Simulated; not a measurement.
# Valence photoemission of Cs₂CdCl₄: which shell makes which peak

Cs₂CdCl₄ in the tetragonal space group I4/mmm, a = 5.260 Å and c = 16.880 Å. A PBE calculation by the program (a plane-wave cutoff of 420 eV and 6 × 6 × 6 k-points); the density of states was taken on 12 × 12 × 12 k-points. Each shell's density of states is weighted with its atomic cross section and its angular factor (linearly polarised light, analyser at 30°) and broadened (Gaussian of 0.2 eV, Lorentzian of 0.2 eV growing by 0.08 eV per eV of depth).

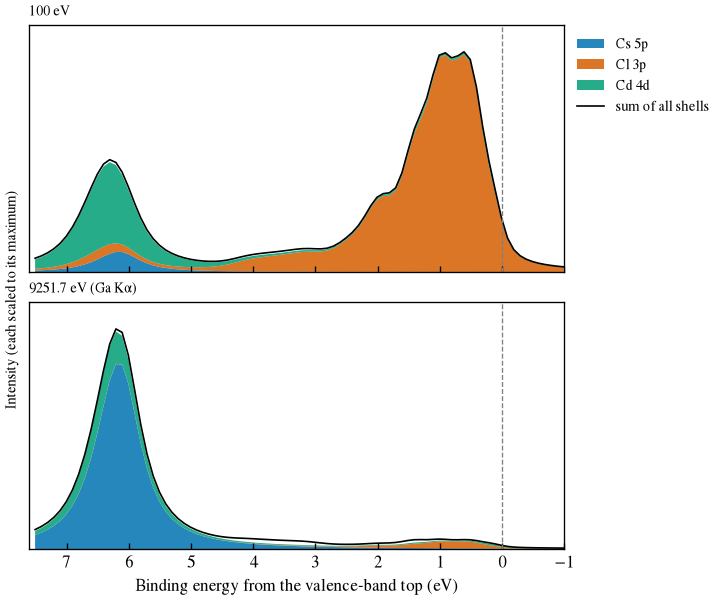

At 100 eV the plotted intensity is mostly Cl 3p (74 %) with Cd 4d (20 %). At 9251.7 eV the plotted intensity is mainly Cs 5p (75 %) with Cd 4d (16 %). The share of Cs 5p grows the most on going to the higher photon energy. Between 100 and 9251.7 eV the cross section per electron falls by a factor of 180000 for Cl 3p and of 1900 for Cs 5p. Deeper filled states (mostly Cl 3s, near 13.1 eV and mostly Cs 5s, near 19.3 eV) aren't shown.

Kohn–Sham levels stand in for ionisation energies here, which is an approximation. With PBE, a closed shell like Cd 4d comes out too close to the valence-band top. Spin–orbit coupling is left out; it splits the Cs 5p level in two, over 1 eV apart.

Cost of the run (SCF, bands and DOS, PBE, Cs2CdCl4, 7 atoms, k-mesh 6×6×6, cutoff 420 eV, dense mesh 12×12×12): 91 s of wall time on 4 threads of AMD EPYC 7571, shared host.
